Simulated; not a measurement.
**CaYbS2: geometry relaxation (part 1 of 2)**

System: CaYbS2 (R-3m, 4 atoms in the cell).
Method: DFT PBEsol+U, scalar-relativistic, plane waves, PAW, Ueff = 6 eV on Yb f, no spin polarisation.

The structure derives from a Materials Project entry. It belongs to a series of runs on one base structure; here: Eu -> Yb on all its sites, cell and atoms relaxed.

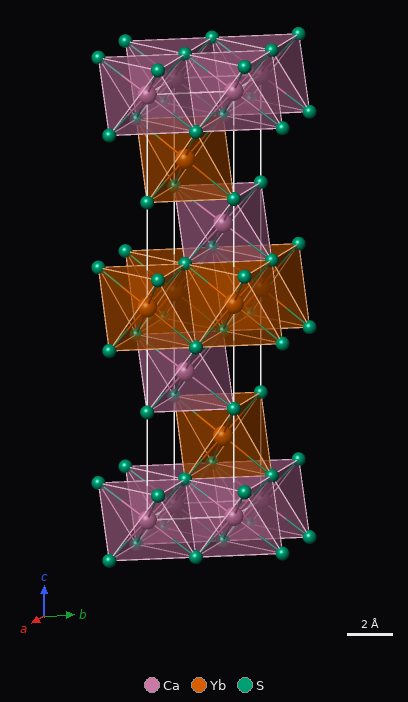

Figure 1. The input geometry (polyhedral view of the cell 3 times as large as that of the calculation, set on its symmetry axes, seen slightly off an axis; polyhedra are completed across the faces of the cell). An atom can appear more than once, as a periodic image.

## The input
```yaml
crystal:
  lattice:
    - [2.0099988873, 1.1604734003, 6.5562944127]
    - [-2.0099988873, 1.1604734003, 6.5562944127]
    - [0.0, -2.3209467957, 6.5562944135]
  atoms:
    - { symbol: Ca, position: [0.0, 0.0, 0.0] }
    - { symbol: Yb, position: [0.5, 0.5, 0.5] }
    - { symbol: S, position: [0.7467194079, 0.7467194079, 0.7467194079] }
    - { symbol: S, position: [0.2532805921, 0.2532805921, 0.2532805921] }
basis:
  ecutwfc: 420
kpoints:
  mp_grid: { grid: [9, 9, 9] }
hamiltonian:
  xc: pbesol
  hubbard: { sites: [{ species: Yb, l: f, u_eff: 6.0 }] }
scf:
  occupations: { method: gaussian, width: 0.02 }
output:
  forces: true
  stress: true
  eigenvalues: true
relax:
  adjacent_minimum: "off"
  f_tol: 0.01
  max_steps: 50
  cell: { stress_tol: 0.1 }
```

Launch command:
```bash
dft run input.yaml --threads 8 --pin off --max-ram 14336MiB --backend cpu --events-out ev --progress --plain --runs-dir out
```

## Log
```
basis.fft_grid_basis auto: the FFT boxes are laid along the combinations [[1, 0, -1], [0, 1, -1], [0, 0, 1]] of the cell's own vectors, 4.020, 4.020 and 6.955 Å long. The dense box has 27×27×48 points. Along the cell's own vectors, as sized, it would have 48×48×48, 3.16 times as many. Of the 12 symmetry operations that the crystal satisfies within crystal.symmetry.tolerance (time reversal apart; of a slab, those that keep its plane) the dense box along the cell's own vectors carries 12, and the one as laid loses 8 of those. basis.fft_grid_basis: typed keeps the cell's own vectors: state it where this run's energies or levels are differenced outside the engine with another run's, or held beside a run that keeps those vectors.
Ca: projections on atomic orbitals take those of the free atom [Ne] 3s2 3p6 4s2, of charge +0.00 (hamiltonian.pseudopotentials.projection_atoms); the dataset's partial waves leave at most 2.9e-7 of an orbital's norm unspanned inside its sphere
Yb: projections on atomic orbitals take those of the free atom [Kr 4d10] 4f14 5s2 5p6 5d0 6s2, of charge +0.00 (hamiltonian.pseudopotentials.projection_atoms); the dataset's partial waves leave at most 1.5e-4 of an orbital's norm unspanned inside its sphere
S: projections on atomic orbitals take those of the free atom [Ne] 3s2 3p4, of charge +0.00 (hamiltonian.pseudopotentials.projection_atoms); the dataset's partial waves leave at most 1.6e-7 of an orbital's norm unspanned inside its sphere
Engine: dft, x86_64-unknown-linux-gnu
Pseudopotentials: kind: paw
Pseudopotential: Ca, paw, valence charge 10, recommended cutoff 420 eV (normal), Ca.paw
Pseudopotential: Yb, paw, valence charge 24, recommended cutoff 420 eV (normal), Yb.paw
Pseudopotential: S, paw, valence charge 6, recommended cutoff 420 eV (normal), S.paw
Functional definition: PBEsol
  exchange = pbesol_x
  correlation = pbesol_c
Crystal: 4 atoms, lattice volume = 91.757 Å³
Basis set: ecut = 420 eV, 1779 PW (Γ), FFT grids on a1−a3, a2−a3, a3, exchange–correlation on 54×54×96 points (8 copies of the dense FFT grid, shifted against one another)
Bands: 28, of which v1, the nominal top of the filled ones, is band 23 counted from 1 (22 counted from 0)
Symmetry: 12 space group operations
Space group: R-3m (ITA 166), of the structure as read, at distance tolerance 4.5e-5 Å
k-points: 85 of 729
Non-local potential: Ca, projectors of the file, l = 0: 3, l = 1: 2, l = 2: 2
Non-local potential: Yb, projectors of the file, l = 0: 3, l = 1: 2, l = 2: 2, l = 3: 3
Non-local potential: S, projectors of the file, l = 0: 2, l = 1: 2, l = 2: 2
PAW form: soft (Blöchl's): semilocal exchange-correlation on the pseudo side does not see the compensation charge
PAW frozen core: Ca, regenerated for the run's functional, and the local potential with it (the file was generated under x = pbe(κ = 0.804, μ = 0.2195149727645171), c = pbe(β = 0.06672455060314922))
PAW frozen core: Yb, regenerated for the run's functional, and the local potential with it (the file was generated under x = pbe(κ = 0.804, μ = 0.2195149727645171), c = pbe(β = 0.06672455060314922))
PAW frozen core: S, regenerated for the run's functional, and the local potential with it (the file was generated under x = pbe(κ = 0.804, μ = 0.2195149727645171), c = pbe(β = 0.06672455060314922))
PAW one-centre angular grid: Ca, 110 points (default); XC on 64 Gauss nodes
PAW one-centre angular grid: Yb, 590 points (default); XC on 64 Gauss nodes
PAW one-centre angular grid: S, 110 points (default); XC on 64 Gauss nodes
Initial density: superposition of atomic densities (chi_scale 0.1, normalization cell, long waves of neutral atoms under a Hubbard term (reshape's long-wave potential 0.12 eV rms, cloud 2.81 Å wide))
Initial wavefunctions: pseudopotential atomic-orbital guess
Functional: x = pbesol(κ = 0.804, μ = 0.12345679012345678), c = pbesol(β = 0.046)
SCF iter   1: F=—  HF=-17249.850934 eV  |F-HF|=—  |Δ(HF+E_count)|=         —  Δρ=4.71e-2  dr2=5.25e0  ethr=3.10e-3  ⟨swp⟩=9.1  Hψ=13634  notcnv=0
preconditioner: auto → Resta (q_TF=auto, 2.432 Å⁻¹)  ε∞=5.8  [insulator: Δε(μ)=1.028 eV  Ē_g=11.488 eV  σ=0.020 eV  W_gap=1.00  n_scr=28 (ndim 8)  ℏωp=25.1 eV  f_vac=0.000  D(μ)=0.00/eV (n_scr^D=0)  ε∞_Penn≈5.8]
SCF iter   2: F=—  HF=-17248.767327 eV  |F-HF|=—  |Δ(HF+E_count)|=    1.08e0  Δρ=2.17e-2  dr2=1.20e0  ethr=3.10e-3  ⟨swp⟩=4.1  Hψ=5708  notcnv=0  defer=85
SCF iter   3: F=—  HF=-17248.755532 eV  |F-HF|=—  |Δ(HF+E_count)|=   1.18e-2  Δρ=2.86e-2  dr2=6.48e-1  ethr=2.60e-3  ⟨swp⟩=4.3  Hψ=5779  notcnv=0  defer=85
SCF iter   4: F=—  HF=-17248.439833 eV  |F-HF|=—  |Δ(HF+E_count)|=   3.16e-1  Δρ=8.83e-3  dr2=7.45e-2  ethr=1.41e-3  ⟨swp⟩=3.4  Hψ=5514  notcnv=0  defer=87
SCF iter   5: F=—  HF=-17248.433377 eV  |F-HF|=—  |Δ(HF+E_count)|=   6.46e-3  Δρ=5.24e-3  dr2=1.90e-2  ethr=1.62e-4  ⟨swp⟩=3.0  Hψ=5523  notcnv=0  defer=86
SCF iter   6: F=—  HF=-17248.431426 eV  |F-HF|=—  |Δ(HF+E_count)|=   1.95e-3  Δρ=2.41e-3  dr2=3.99e-3  ethr=4.12e-5  ⟨swp⟩=2.8  Hψ=3352  notcnv=0  defer=85
SCF iter   7: F=—  HF=-17248.431508 eV  |F-HF|=—  |Δ(HF+E_count)|=   8.21e-5  Δρ=2.49e-4  dr2=4.73e-5  ethr=8.67e-6  ⟨swp⟩=2.0  Hψ=4387  notcnv=0  defer=85
SCF iter   8: F=—  HF=-17248.431565 eV  |F-HF|=—  |Δ(HF+E_count)|=   5.73e-5  Δρ=9.83e-5  dr2=6.77e-6  ethr=1.03e-7  ⟨swp⟩=2.0  Hψ=3741  notcnv=0  defer=85
SCF iter   9: F=—  HF=-17248.431571 eV  |F-HF|=—  |Δ(HF+E_count)|=   6.09e-6  Δρ=6.03e-5  dr2=3.12e-6  ethr=1.47e-8  ⟨swp⟩=2.0  Hψ=4251  notcnv=0  defer=85
SCF iter  10: F=-17248.431570 eV  HF=-17248.431570 eV  |F-HF|=5.82e-10  |Δ(HF+E_count)|=   8.88e-7  Δρ=6.46e-6  dr2=2.26e-8  ethr=2.17e-10  ⟨swp⟩=11.8  Hψ=16997  notcnv=0
SCF 1 converged in 10 iterations: F = -17248.431570 eV  dr2 = 2.26e-8
  greatest PAW one-centre occupation: 0.996 electrons in one spin orbital (limit 2), on the Yb atom at site 1 (counted from 0), in its partial waves of l = 0
relax step   1: F+E_penalty+E_count = -17248.43157046 eV  Δ(F+E_penalty+E_count) = +0.000e0 eV  max|allowed force component| = 5.799e-1 eV/Å  Δτ_max = 0.0000 Å  P = -1.965 GPa  Ω = 91.757 Å³  (10 SCF iters, dr2 threshold 1.00e-7 eV, accepted)
Crystal: 4 atoms, lattice volume = 86.684 Å³
Basis set: ecut = 420 eV, 1719 PW (Γ), FFT grids on a1−a3, a2−a3, a3, exchange–correlation on 54×54×96 points (8 copies of the dense FFT grid, shifted against one another)
Initial density: handed on by an earlier stage of this run
Initial wavefunctions: those handed on with the density
iter 1 solved again at ethr=1.71e-4 eV; its pass at ethr=3.10e-3 eV (dr2=7.87e-2 eV) is discarded
SCF iter   1: F=—  HF=-17248.421977 eV  |F-HF|=—  |Δ(HF+E_count)|=         —  Δρ=7.41e-3  dr2=8.05e-2  ethr=1.71e-4  ⟨swp⟩=1.9  Hψ=15132  notcnv=0
preconditioner: auto → Resta (q_TF=auto, 2.455 Å⁻¹)  ε∞=5.4  [insulator: Δε(μ)=0.888 eV  Ē_g=12.274 eV  σ=0.020 eV  W_gap=1.00  n_scr=22 (ndim 8)  ℏωp=25.8 eV  f_vac=0.000  D(μ)=0.00/eV (n_scr^D=0)  ε∞_Penn≈5.4]
SCF iter   2: F=—  HF=-17248.413848 eV  |F-HF|=—  |Δ(HF+E_count)|=   8.13e-3  Δρ=4.46e-3  dr2=3.88e-2  ethr=1.71e-4  ⟨swp⟩=3.4  Hψ=4909  notcnv=0
SCF iter   3: F=—  HF=-17248.403550 eV  |F-HF|=—  |Δ(HF+E_count)|=   1.03e-2  Δρ=3.72e-3  dr2=1.31e-2  ethr=8.43e-5  ⟨swp⟩=3.0  Hψ=5401  notcnv=0  defer=85
SCF iter   4: F=—  HF=-17248.400519 eV  |F-HF|=—  |Δ(HF+E_count)|=   3.03e-3  Δρ=1.74e-3  dr2=3.07e-3  ethr=2.85e-5  ⟨swp⟩=2.3  Hψ=3296  notcnv=0  defer=85
SCF iter   5: F=—  HF=-17248.399796 eV  |F-HF|=—  |Δ(HF+E_count)|=   7.23e-4  Δρ=2.71e-4  dr2=7.11e-5  ethr=6.67e-6  ⟨swp⟩=2.0  Hψ=3621  notcnv=0  defer=85
SCF iter   6: F=—  HF=-17248.399803 eV  |F-HF|=—  |Δ(HF+E_count)|=   6.67e-6  Δρ=7.14e-5  dr2=2.00e-5  ethr=1.55e-7  ⟨swp⟩=2.0  Hψ=4300  notcnv=0  defer=85
SCF iter   7: F=—  HF=-17248.399800 eV  |F-HF|=—  |Δ(HF+E_count)|=   2.34e-6  Δρ=3.98e-5  dr2=9.48e-7  ethr=4.36e-8  ⟨swp⟩=2.0  Hψ=3212  notcnv=0  defer=85
SCF iter   8: F=-17248.399800 eV  HF=-17248.399800 eV  |F-HF|=2.36e-8  |Δ(HF+E_count)|=   6.82e-8  Δρ=5.72e-6  dr2=6.28e-8  ethr=8.70e-10  ⟨swp⟩=10.6  Hψ=13561  notcnv=0
SCF 2 converged in 8 iterations: F = -17248.399800 eV  dr2 = 6.28e-8
relax step   2: F+E_penalty+E_count = -17248.39980021 eV  Δ(F+E_penalty+E_count) = +3.177e-2 eV  max|allowed force component| = 8.887e-1 eV/Å  Δτ_max = 0.1790 Å  P = +1.680 GPa  Ω = 86.684 Å³  energy of the carried Pulay correction = +1.020e-3 eV  (8 SCF iters, dr2 threshold 4.00e-7 eV, rejected (line search))
Crystal: 4 atoms, lattice volume = 89.020 Å³
Basis set: ecut = 420 eV, 1749 PW (Γ), FFT grids on a1−a3, a2−a3, a3, exchange–correlation on 54×54×96 points (8 copies of the dense FFT grid, shifted against one another)
iter 1 solved again at ethr=6.53e-5 eV; its pass at ethr=3.10e-3 eV (dr2=3.00e-2 eV) is discarded
SCF iter   1: F=—  HF=-17248.505275 eV  |F-HF|=—  |Δ(HF+E_count)|=         —  Δρ=4.45e-3  dr2=3.18e-2  ethr=6.53e-5  ⟨swp⟩=2.3  Hψ=14940  notcnv=0
preconditioner: auto → Resta (q_TF=auto, 2.444 Å⁻¹)  ε∞=5.3  [insulator: Δε(μ)=1.197 eV  Ē_g=12.289 eV  σ=0.020 eV  W_gap=1.00  n_scr=28 (ndim 8)  ℏωp=25.5 eV  f_vac=0.000  D(μ)=0.00/eV (n_scr^D=0)  ε∞_Penn≈5.3]
SCF iter   2: F=—  HF=-17248.501557 eV  |F-HF|=—  |Δ(HF+E_count)|=   3.72e-3  Δρ=2.54e-3  dr2=1.35e-2  ethr=6.53e-5  ⟨swp⟩=3.9  Hψ=5047  notcnv=0
SCF iter   3: F=—  HF=-17248.498014 eV  |F-HF|=—  |Δ(HF+E_count)|=   3.54e-3  Δρ=2.23e-3  dr2=5.00e-3  ethr=2.93e-5  ⟨swp⟩=3.0  Hψ=5441  notcnv=0  defer=78
SCF iter   4: F=—  HF=-17248.496839 eV  |F-HF|=—  |Δ(HF+E_count)|=   1.18e-3  Δρ=1.09e-3  dr2=1.27e-3  ethr=1.09e-5  ⟨swp⟩=2.1  Hψ=3077  notcnv=0  defer=78
SCF iter   5: F=—  HF=-17248.496515 eV  |F-HF|=—  |Δ(HF+E_count)|=   3.25e-4  Δρ=1.73e-4  dr2=3.39e-5  ethr=2.76e-6  ⟨swp⟩=2.0  Hψ=3392  notcnv=0  defer=78
SCF iter   6: F=—  HF=-17248.496514 eV  |F-HF|=—  |Δ(HF+E_count)|=   6.57e-7  Δρ=3.83e-5  dr2=5.40e-6  ethr=7.37e-8  ⟨swp⟩=2.0  Hψ=4250  notcnv=0  defer=78
SCF iter   7: F=—  HF=-17248.496513 eV  |F-HF|=—  |Δ(HF+E_count)|=   5.91e-7  Δρ=1.90e-5  dr2=2.28e-7  ethr=1.17e-8  ⟨swp⟩=2.0  Hψ=3381  notcnv=0  defer=78
SCF iter   8: F=—  HF=-17248.496512 eV  |F-HF|=—  |Δ(HF+E_count)|=   1.08e-6  Δρ=2.78e-6  dr2=1.34e-8  ethr=4.96e-10  ⟨swp⟩=2.2  Hψ=4240  notcnv=0  defer=78
SCF iter   9: F=—  HF=-17248.496512 eV  |F-HF|=—  |Δ(HF+E_count)|=   1.43e-9  Δρ=1.17e-6  dr2=1.05e-9  ethr=2.92e-11  ⟨swp⟩=2.0  Hψ=3558  notcnv=0  defer=78
SCF iter  10: F=-17248.496512 eV  HF=-17248.496512 eV  |F-HF|=3.64e-12  |Δ(HF+E_count)|=  1.46e-11  Δρ=2.50e-7  dr2=5.36e-11  ethr=1.00e-12  ⟨swp⟩=10.3  Hψ=13539  notcnv=0
SCF 3 converged in 10 iterations: F = -17248.496512 eV  dr2 = 5.36e-11
relax step   3: F+E_penalty+E_count = -17248.49651234 eV  Δ(F+E_penalty+E_count) = -6.494e-2 eV  max|allowed force component| = 2.669e-2 eV/Å  Δτ_max = 0.0722 Å  P = -0.337 GPa  Ω = 89.020 Å³  energy of the carried Pulay correction = +5.434e-4 eV  (10 SCF iters, accepted)
Crystal: 4 atoms, lattice volume = 88.543 Å³
Basis set: ecut = 420 eV, 1743 PW (Γ), FFT grids on a1−a3, a2−a3, a3, exchange–correlation on 54×54×96 points (8 copies of the dense FFT grid, shifted against one another)
iter 1 solved again at ethr=4.96e-7 eV; its pass at ethr=3.10e-3 eV (dr2=2.28e-4 eV) is discarded
SCF iter   1: F=—  HF=-17248.497547 eV  |F-HF|=—  |Δ(HF+E_count)|=         —  Δρ=4.71e-4  dr2=1.79e-4  ethr=4.96e-7  ⟨swp⟩=3.1  Hψ=15849  notcnv=0
preconditioner: auto → Resta (q_TF=auto, 2.446 Å⁻¹)  ε∞=5.3  [insulator: Δε(μ)=1.134 eV  Ē_g=12.297 eV  σ=0.020 eV  W_gap=1.00  n_scr=28 (ndim 8)  ℏωp=25.6 eV  f_vac=0.000  D(μ)=0.00/eV (n_scr^D=0)  ε∞_Penn≈5.3]
SCF iter   2: F=—  HF=-17248.497559 eV  |F-HF|=—  |Δ(HF+E_count)|=   1.16e-5  Δρ=3.00e-4  dr2=8.29e-5  ethr=3.90e-7  ⟨swp⟩=2.0  Hψ=4335  notcnv=0
SCF iter   3: F=—  HF=-17248.497527 eV  |F-HF|=—  |Δ(HF+E_count)|=   3.20e-5  Δρ=2.07e-4  dr2=3.56e-5  ethr=1.80e-7  ⟨swp⟩=2.0  Hψ=4335  notcnv=0
SCF iter   4: F=—  HF=-17248.497529 eV  |F-HF|=—  |Δ(HF+E_count)|=   1.63e-6  Δρ=6.06e-5  dr2=4.29e-6  ethr=7.74e-8  ⟨swp⟩=2.7  Hψ=4012  notcnv=0
SCF iter   5: F=-17248.497530 eV  HF=-17248.497530 eV  |F-HF|=6.27e-9  |Δ(HF+E_count)|=   9.05e-7  Δρ=1.23e-5  dr2=2.27e-7  ethr=8.70e-10  ⟨swp⟩=5.9  Hψ=13844  notcnv=0
SCF 4 converged in 5 iterations: F = -17248.497530 eV  dr2 = 2.27e-7
relax step   4: F+E_penalty+E_count = -17248.49752953 eV  Δ(F+E_penalty+E_count) = -1.017e-3 eV  max|allowed force component| = 1.399e-2 eV/Å  Δτ_max = 0.0050 Å  P = -0.001 GPa  Ω = 88.543 Å³  energy of the carried Pulay correction = +6.399e-4 eV  (5 SCF iters, dr2 threshold 4.00e-7 eV, accepted)
Crystal: 4 atoms, lattice volume = 88.517 Å³
iter 1 solved again at ethr=3.98e-8 eV; its pass at ethr=3.10e-3 eV (dr2=1.83e-5 eV) is discarded
```

Cost: the PBEsol+U cell relaxation behind this (4 atoms in its input) needed 9 s of wall time on 8 threads of Intel Xeon 6975P-C (Granite Rapids), with a peak memory of 0.82 GiB. The host was shared with other jobs. The program was a development build.
